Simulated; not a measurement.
# Al₁₈CuN₁₈: geometry relaxation (part 1 of 3)

- system: Al₁₈CuN₁₈ (defect cell, 37 atoms in the cell)
- method: DFT PBE, scalar-relativistic, plane waves, PAW, spin-polarised

The structure derives from a Materials Project entry. It belongs to a series of runs on one base structure; here: Cu interstitial, charge +0, atoms relaxed at the host's cell, started again with a moment of 3 μB. Figures and captions count atoms from 1; the log counts them from 0 in places.

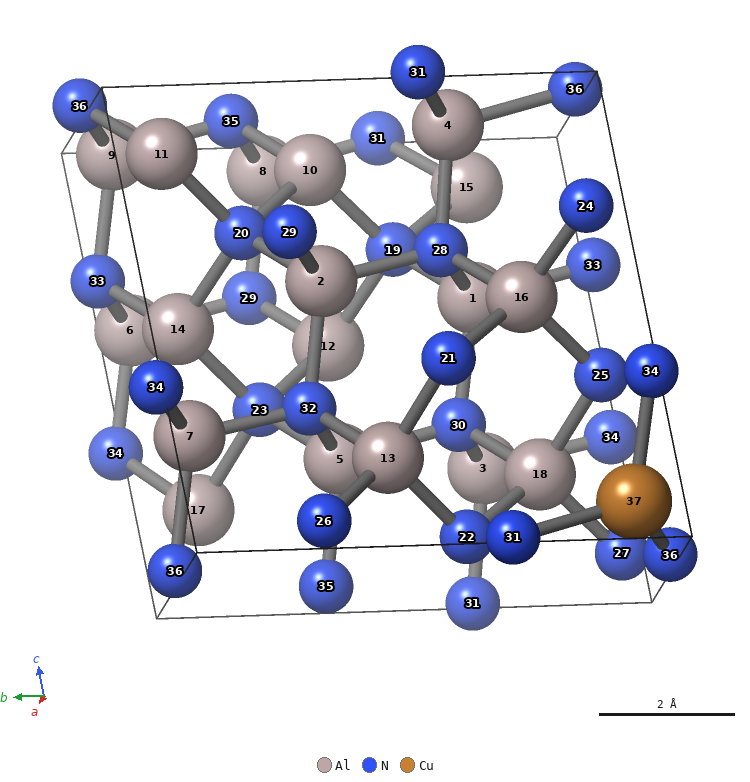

Figure 1. The structure as given in the input (ball-and-stick view of the cell of the calculation, seen at an oblique angle; atoms are numbered from 1 in the order of the input). An atom can appear more than once, as a periodic image.

### Input file
```yaml
crystal:
  lattice:
    - [4.6953126304, -2.7108400111, 5.0180433216]
    - [0.0, 5.4216800222, 5.0180433216]
    - [-4.6953126304, -2.7108400111, 5.0180433216]
  atoms:
    - { symbol: Al, position: [0.609744515, 0.2752539289, 0.6090984042] }
    - { symbol: Al, position: [0.2755651997, 0.6094328656, 0.6090991756] }
    - { symbol: Al, position: [0.9359423854, 0.2898885487, 0.2895466136] }
    - { symbol: Al, position: [0.2901878769, 0.2898991767, 0.9353074369] }
    - { symbol: Al, position: [0.6097397436, 0.60943007, 0.2749185335] }
    - { symbol: Al, position: [0.9410941081, 0.9407872858, 0.6095930693] }
    - { symbol: Al, position: [0.2901904482, 0.9356308529, 0.2895619283] }
    - { symbol: Al, position: [0.9410862564, 0.6099396164, 0.9404512153] }
    - { symbol: Al, position: [0.6102544048, 0.9407874187, 0.9404581475] }
    - { symbol: Al, position: [0.5563163144, 0.5560094547, 0.8859838441] }
    - { symbol: Al, position: [0.2137290929, 0.8840148051, 0.8836921199] }
    - { symbol: Al, position: [0.8866162608, 0.5560101111, 0.5556738027] }
    - { symbol: Al, position: [0.2204834352, 0.5542338139, 0.2198419308] }
    - { symbol: Al, position: [0.5563180393, 0.8863095925, 0.5556770296] }
    - { symbol: Al, position: [0.8843353256, 0.2134223462, 0.8836906947] }
    - { symbol: Al, position: [0.2204929899, 0.2201817203, 0.553893143] }
    - { symbol: Al, position: [0.8843297289, 0.8840098836, 0.2130848323] }
    - { symbol: Al, position: [0.5545330996, 0.2201822339, 0.21984841] }
    - { symbol: "N", position: [0.7359447582, 0.4030267101, 0.7353039243] }
    - { symbol: "N", position: [0.4033320651, 0.7356298271, 0.7353006332] }
    - { symbol: "N", position: [0.0720383525, 0.4077155789, 0.4073829751] }
    - { symbol: "N", position: [0.4080188714, 0.4077177822, 0.0714027018] }
    - { symbol: "N", position: [0.735942731, 0.7356333883, 0.402693528] }
    - { symbol: "N", position: [0.069586295, 0.0692713144, 0.7234954121] }
    - { symbol: "N", position: [0.4080184794, 0.0717281467, 0.407382997] }
    - { symbol: "N", position: [0.0695761555, 0.7238346752, 0.0689354735] }
    - { symbol: "N", position: [0.7241517914, 0.0692809136, 0.0689493104] }
    - { symbol: "N", position: [0.3494598039, 0.3491491823, 0.6775739951] }
    - { symbol: "N", position: [0.0141369591, 0.6810567692, 0.6807190271] }
    - { symbol: "N", position: [0.6782056216, 0.3491490541, 0.3488182451] }
    - { symbol: "N", position: [0.0130678831, 0.3581498257, 0.0124405906] }
    - { symbol: "N", position: [0.3494561024, 0.6779016373, 0.3488184317] }
    - { symbol: "N", position: [0.6813657142, 0.0138265289, 0.6807259863] }
    - { symbol: "N", position: [0.0130586477, 0.0127748032, 0.3577959515] }
    - { symbol: "N", position: [0.6813600357, 0.6810589111, 0.0134938813] }
    - { symbol: "N", position: [0.3584605783, 0.012774538, 0.0124368684] }
    - { symbol: Cu, position: [0.0923436276, 0.0920083773, 0.0916828709], spin: 3.0 }
  host:
    lattice:
      - [3.1302084203, 0.0, 0.0]
      - [-1.5651042101, 2.7108400111, 0.0]
      - [0.0, 0.0, 5.0180433216]
    atoms:
      - { symbol: Al, position: [0.6666666667, 0.3333333333, 0.4992342258] }
      - { symbol: Al, position: [0.3333333333, 0.6666666667, 0.9992342258] }
      - { symbol: "N", position: [0.6666666667, 0.3333333333, 0.8807657742] }
      - { symbol: "N", position: [0.3333333333, 0.6666666667, 0.3807657742] }
basis:
  ecutwfc: 420
  xc_grid: 2
kpoints:
  mp_grid: { grid: [2, 2, 2], shift: [0.5, 0.5, 0.5] }
hamiltonian:
  xc: pbe
scf:
  occupations: { method: gaussian, width: 0.01 }
output:
  forces: true
  stress: false
  eigenvalues: true
  populations: true
  charged_corrections:
    defect_position: [0.06944444, 0.06944444, 0.06944444]
    epsilon: [[8.2944, 0.0, 0.0], [0.0, 8.2944, 0.0], [0.0, 0.0, 9.8365]]
  write_density: true
  write_potential: true
  elf: true
  volumetric_format: npy
magnetization:
  spin_polarized: true
relax:
  adjacent_minimum: "off"
  f_tol: 0.025
  max_steps: 45
```

Launched with:
```bash
dft run input.yaml --threads 4 --pin off --max-ram 10240MiB --backend cpu --events-out ev --progress --plain --runs-dir out
```

### Output
```
Warning: at least one further symmetry operation maps every atom of the structure, as the run holds it, onto an atom to within 2.24e-5 (fractional), and is not used: no operation is sought that the atoms, as the run holds them, miss by more than 2.00e-5, twice crystal.symmetry.tolerance (1.0e-5). The run uses 1 unitary operations. The run imposes no operation that its atoms and lattice do not hold. Figures that only the operations left out would make equal are not made equal, and some can differ by far more than the structure misses those operations by: interpolated phonon frequencies and what the tetrahedron methods give by atom among them (crystal.symmetry.tolerance lists what is known). If the more symmetric structure is meant (of a frozen-density pass: in the run whose state it reads), write the positions to more decimals or symmetrise them. If the atoms are displaced on purpose, the operation is rightly left out
Engine: dft, x86_64-unknown-linux-gnu
Pseudopotentials: kind: paw
Pseudopotential: Al, paw, valence charge 3, recommended cutoff 420 eV (normal), Al.paw
Pseudopotential: N, paw, valence charge 5, recommended cutoff 420 eV (normal), N.paw
Pseudopotential: Cu, paw, valence charge 19, recommended cutoff 420 eV (normal), Cu.paw
Functional definition: PBE
  parameter kappa = 0.804
  parameter beta = 0.06672455060314922
  exchange = pbe_x(kappa = kappa, mu = beta*pi^2/3)
  correlation = pbe_c(beta = beta)
Crystal: 37 atoms, lattice volume = 383.225 Å³
Basis set: ecut = 420 eV, 7511 PW (Γ), exchange–correlation on 100×100×100 points (8 copies of the dense FFT grid, shifted against one another)
Bands: 120, of which v1, the nominal top of the filled ones, is band 82 counted from 1 (81 counted from 0)
Symmetry: 1 space group operations
Space group: P1 (ITA 1), of the structure as read, at distance tolerance 7.3e-5 Å
Magnetic group: BNS 1.1 (UNI 1), of the structure as read, at distance tolerance 7.3e-5 Å
k-points: 4 of 8 (time reversal used)
Non-local potential: Al, projectors of the file, l = 0: 2, l = 1: 2, l = 2: 1
Non-local potential: N, projectors of the file, l = 0: 2, l = 1: 2, l = 2: 1
Non-local potential: Cu, projectors of the file, l = 0: 3, l = 1: 2, l = 2: 3, l = 3: 1
PAW form: soft (Blöchl's): semilocal exchange-correlation on the pseudo side does not see the compensation charge
PAW one-centre angular grid: Al, 110 points (default); XC on 64 Gauss nodes
PAW one-centre angular grid: N, 110 points (default); XC on 64 Gauss nodes
PAW one-centre angular grid: Cu, 590 points (default); XC on 64 Gauss nodes
Initial density: superposition of atomic densities (chi_scale 0.1, normalization cell, long waves kept (reshape's long-wave potential 0.34 eV rms))
Starting moments: Σ|m| = 3 μB on 1 of 37 sites
Initial wavefunctions: pseudopotential atomic-orbital guess
Functional: x = pbe(κ = 0.804, μ = 0.2195149727645171), c = pbe(β = 0.06672455060314922)
SCF iter   1: F=—  HF=-23278.086792 eV  |F-HF|=—  |Δ(HF+E_count)|=         —  Δρ=1.08e-1 (↑8.41e-2 ↓1.08e-1)  dr2=8.71e1  dr2_m=1.71e1  M=1.000 μB ∫|m|=1.056 μB  β_m=0.30  ethr=3.10e-3  ⟨swp⟩=6.0  Hψ=3918  notcnv=0  defer=135
preconditioner: auto → Resta (q_TF=auto, 2.366 Å⁻¹)  ε∞=3.8  [insulator: Δε(μ)=0.320 eV  Ē_g=14.073 eV  σ=0.010 eV  W_gap=1.00  n_scr=92 (ndim 8)  ℏωp=23.6 eV  f_vac=0.000  D(μ)=0.00/eV (n_scr^D=0)  ε∞_Penn≈3.8]
spin=Collinear: Resta preconditioning applied to the charge; magnetization (m = ρ↑ − ρ↓) channel mixes plain (no charge-response kernel on spin).
SCF iter   2: F=—  HF=-23259.580128 eV  |F-HF|=—  |Δ(HF+E_count)|=    1.85e1  Δρ=5.84e-2 (↑5.84e-2 ↓5.82e-2)  dr2=2.18e1  dr2_m=8.33e0  M=1.000 μB ∫|m|=1.061 μB  β_m=0.30  ethr=3.10e-3  ⟨swp⟩=3.0  Hψ=1836  notcnv=0  defer=266
SCF iter   3: F=—  HF=-23254.405679 eV  |F-HF|=—  |Δ(HF+E_count)|=    5.17e0  Δρ=3.95e-2 (↑3.95e-2 ↓3.92e-2)  dr2=2.89e0  dr2_m=4.47e0  M=1.000 μB ∫|m|=1.046 μB  β_m=0.30  ethr=3.10e-3  ⟨swp⟩=3.6  Hψ=1875  notcnv=0  defer=254
SCF iter   4: F=—  HF=-23254.254845 eV  |F-HF|=—  |Δ(HF+E_count)|=   1.51e-1  Δρ=3.06e-2 (↑3.06e-2 ↓2.39e-2)  dr2=6.27e-1  dr2_m=2.36e0  M=1.000 μB ∫|m|=1.040 μB  β_m=0.30  ethr=1.77e-3  ⟨swp⟩=2.5  Hψ=987  notcnv=0  defer=254
SCF iter   5: F=—  HF=-23254.380443 eV  |F-HF|=—  |Δ(HF+E_count)|=   1.26e-1  Δρ=2.00e-2 (↑2.00e-2 ↓1.88e-2)  dr2=5.07e-2  dr2_m=1.31e0  M=1.000 μB ∫|m|=1.031 μB  β_m=0.30  ethr=3.85e-4  ⟨swp⟩=2.9  Hψ=1394  notcnv=0  defer=254
SCF iter   6: F=—  HF=-23254.462486 eV  |F-HF|=—  |Δ(HF+E_count)|=   8.20e-2  Δρ=1.58e-2 (↑1.58e-2 ↓1.29e-2)  dr2=3.75e-2  dr2_m=7.21e-1  M=1.000 μB ∫|m|=1.027 μB  β_m=0.30  ethr=3.11e-5  ⟨swp⟩=2.0  Hψ=1611  notcnv=0  defer=254
SCF iter   7: F=—  HF=-23254.499472 eV  |F-HF|=—  |Δ(HF+E_count)|=   3.70e-2  Δρ=1.11e-2 (↑1.04e-2 ↓1.11e-2)  dr2=3.03e-3  dr2_m=4.05e-1  M=1.000 μB ∫|m|=1.025 μB  β_m=0.30  ethr=2.30e-5  ⟨swp⟩=3.1  Hψ=1261  notcnv=0  defer=254
Mixer restart at iter 7: flushing history
spin-set hold released at iteration 7 (site moments contracting): the magnetisation degrees of freedom join the quasi-Newton model from the next iteration; the mixer history was flushed
SCF iter   8: F=—  HF=-23254.523922 eV  |F-HF|=—  |Δ(HF+E_count)|=   2.44e-2  Δρ=8.11e-3 (↑7.90e-3 ↓8.11e-3)  dr2=9.26e-4  dr2_m=2.25e-1  M=1.000 μB ∫|m|=1.025 μB  β_m=0.65  ethr=1.86e-6  ⟨swp⟩=2.0  Hψ=1460  notcnv=0  defer=254
SCF iter   9: F=—  HF=-23254.560897 eV  |F-HF|=—  |Δ(HF+E_count)|=   3.70e-2  Δρ=1.59e-3 (↑1.33e-3 ↓1.59e-3)  dr2=2.01e-2  dr2_m=1.23e-4  M=1.000 μB ∫|m|=1.046 μB  β_m=0.46  ethr=5.68e-7  ⟨swp⟩=3.5  Hψ=1693  notcnv=0  defer=254
SCF iter  10: F=—  HF=-23254.556124 eV  |F-HF|=—  |Δ(HF+E_count)|=   4.77e-3  Δρ=1.91e-4 (↑1.91e-4 ↓1.57e-4)  dr2=1.09e-4  dr2_m=8.49e-5  M=1.000 μB ∫|m|=1.048 μB  β_m=0.67  ethr=5.68e-7  ⟨swp⟩=3.0  Hψ=1774  notcnv=0  defer=254
SCF iter  11: F=—  HF=-23254.556332 eV  |F-HF|=—  |Δ(HF+E_count)|=   2.08e-4  Δρ=9.09e-5 (↑9.09e-5 ↓7.41e-5)  dr2=1.22e-5  dr2_m=2.12e-5  M=1.000 μB ∫|m|=1.051 μB  β_m=0.84  ethr=6.69e-8  ⟨swp⟩=2.0  Hψ=1469  notcnv=0  defer=254
SCF iter  12: F=—  HF=-23254.556392 eV  |F-HF|=—  |Δ(HF+E_count)|=   5.98e-5  Δρ=3.26e-5 (↑3.26e-5 ↓2.06e-5)  dr2=5.95e-6  dr2_m=7.57e-7  M=1.000 μB ∫|m|=1.054 μB  β_m=0.91  ethr=7.47e-9  ⟨swp⟩=24.5  Hψ=10592  notcnv=0
SCF iter  13: F=—  HF=-23254.556392 eV  |F-HF|=—  |Δ(HF+E_count)|=   3.37e-7  Δρ=8.83e-6 (↑8.83e-6 ↓4.84e-6)  dr2=5.37e-7  dr2_m=3.82e-8  M=1.000 μB ∫|m|=1.054 μB  β_m=0.82  ethr=3.65e-9  ⟨swp⟩=9.2  Hψ=6028  notcnv=0
SCF iter  14: F=-23254.556392 eV  HF=-23254.556392 eV  |F-HF|=5.38e-8  |Δ(HF+E_count)|=   8.09e-8  Δρ=3.97e-6 (↑2.50e-6 ↓3.97e-6)  dr2=1.00e-7  dr2_m=1.05e-8  M=1.000 μB ∫|m|=1.054 μB  ethr=3.30e-10  ⟨swp⟩=7.2  Hψ=4659  notcnv=0
SCF 1 converged in 14 iterations: F = -23254.556392 eV  dr2 = 1.00e-7
  greatest PAW one-centre occupation: 1.000 electrons in one spin orbital (limit 2), on the Cu atom at site 36 (counted from 0), in its partial waves of l = 0
relax step   1: F+E_penalty+E_count = -23254.55639193 eV  Δ(F+E_penalty+E_count) = +0.000e0 eV  max|allowed force component| = 2.460e-2 eV/Å  Δτ_max = 0.0000 Å  (14 SCF iters, dr2 threshold 1.56e-5 eV, accepted)
Initial density: handed on by an earlier stage of this run
Starting moments: Σ|m| = 3 μB on 1 of 37 sites; this step starts from the density that it was given
Initial wavefunctions: those handed on with the density
iter 1 solved again at ethr=6.21e-11 eV; its pass at ethr=3.10e-3 eV (dr2=1.01e-7 eV) is discarded
SCF iter   1: F=—  HF=-23254.556392 eV  |F-HF|=—  |Δ(HF+E_count)|=         —  Δρ=3.99e-6 (↑2.53e-6 ↓3.99e-6)  dr2=1.02e-7  dr2_m=1.05e-8  M=1.000 μB ∫|m|=1.054 μB  β_m=0.30  ethr=6.21e-11  ⟨swp⟩=1.0  Hψ=2272  notcnv=0
preconditioner: auto → Resta (q_TF=auto, 2.366 Å⁻¹)  ε∞=4.3  [insulator: Δε(μ)=0.466 eV  Ē_g=12.909 eV  σ=0.010 eV  W_gap=1.00  n_scr=92 (ndim 8)  ℏωp=23.6 eV  f_vac=0.000  D(μ)=0.00/eV (n_scr^D=0)  ε∞_Penn≈4.3]
spin=Collinear: Resta preconditioning applied to the charge; magnetization (m = ρ↑ − ρ↓) channel mixes plain (no charge-response kernel on spin).
iter 2 did not close the SCF: its close was put off for a magnetic moment that had not settled (scf_convergence_deferred on its scf_iter line)
SCF iter   2: F=-23254.556392 eV  HF=-23254.556392 eV  |F-HF|=3.66e-9  |Δ(HF+E_count)|=   3.63e-9  Δρ=1.86e-6 (↑1.39e-6 ↓1.86e-6)  dr2=1.38e-8  dr2_m=7.08e-9  M=1.000 μB ∫|m|=1.054 μB  β_m=0.36  ethr=6.13e-11  ⟨swp⟩=5.0  Hψ=4448  notcnv=0
iter 3 did not close the SCF: its close was put off for a magnetic moment that had not settled (scf_convergence_deferred on its scf_iter line)
SCF iter   3: F=-23254.556392 eV  HF=-23254.556392 eV  |F-HF|=1.13e-10  |Δ(HF+E_count)|=   5.73e-9  Δρ=1.58e-6 (↑1.26e-6 ↓1.58e-6)  dr2=1.29e-8  dr2_m=3.74e-9  M=1.000 μB ∫|m|=1.054 μB  β_m=0.47  ethr=8.48e-12  ⟨swp⟩=4.5  Hψ=4102  notcnv=0
iter 4 did not close the SCF: its close was put off for a magnetic moment that had not settled (scf_convergence_deferred on its scf_iter line)
SCF iter   4: F=-23254.556392 eV  HF=-23254.556392 eV  |F-HF|=7.89e-10  |Δ(HF+E_count)|=   5.49e-9  Δρ=5.42e-7 (↑5.42e-7 ↓4.70e-7)  dr2=1.13e-9  dr2_m=7.01e-10  M=1.000 μB ∫|m|=1.054 μB  β_m=0.54  ethr=7.93e-12  ⟨swp⟩=4.5  Hψ=4102  notcnv=0
SCF iter   5: F=-23254.556392 eV  HF=-23254.556392 eV  |F-HF|=6.18e-11  |Δ(HF+E_count)|=   1.29e-9  Δρ=2.50e-7 (↑2.50e-7 ↓1.10e-7)  dr2=3.13e-10  dr2_m=3.50e-11  M=1.000 μB ∫|m|=1.054 μB  ethr=1.00e-12  ⟨swp⟩=4.0  Hψ=4042  notcnv=0
SCF 2 converged in 5 iterations: F = -23254.556392 eV  dr2 = 3.13e-10
relax step   2: F+E_penalty+E_count = -23254.55639199 eV  Δ(F+E_penalty+E_count) = -6.309e-8 eV  max|allowed force component| = 2.457e-2 eV/Å  Δτ_max = 0.0000 Å  (5 SCF iters, accepted)
```

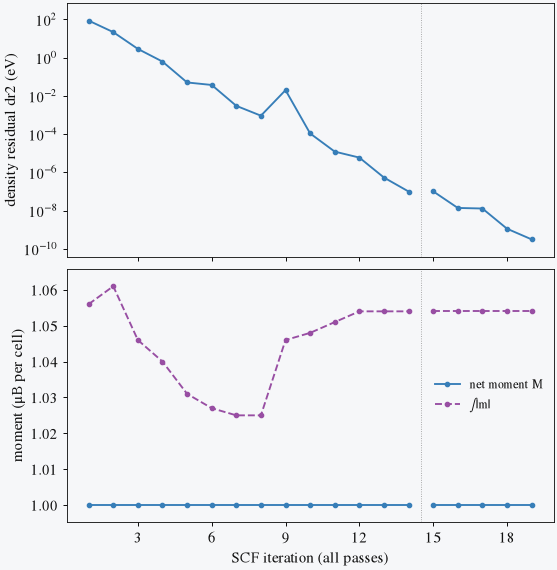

Figure 2. Convergence of the self-consistent field: density residual dr2 and magnetic moment against the SCF iteration. The dotted lines part the SCF passes of the relaxation: geometry steps, rejected trials and re-solves on a re-selected basis. The passes take 14 and 5 iterations. The net moment stays at 1.0 μB per cell.

The PBE relaxation behind this (37 atoms in its input) needed 55 s on 4 threads of Intel Xeon Platinum 8488C (Sapphire Rapids), with a peak memory of 1.3 GiB. The machine was shared, and the program was a development build.
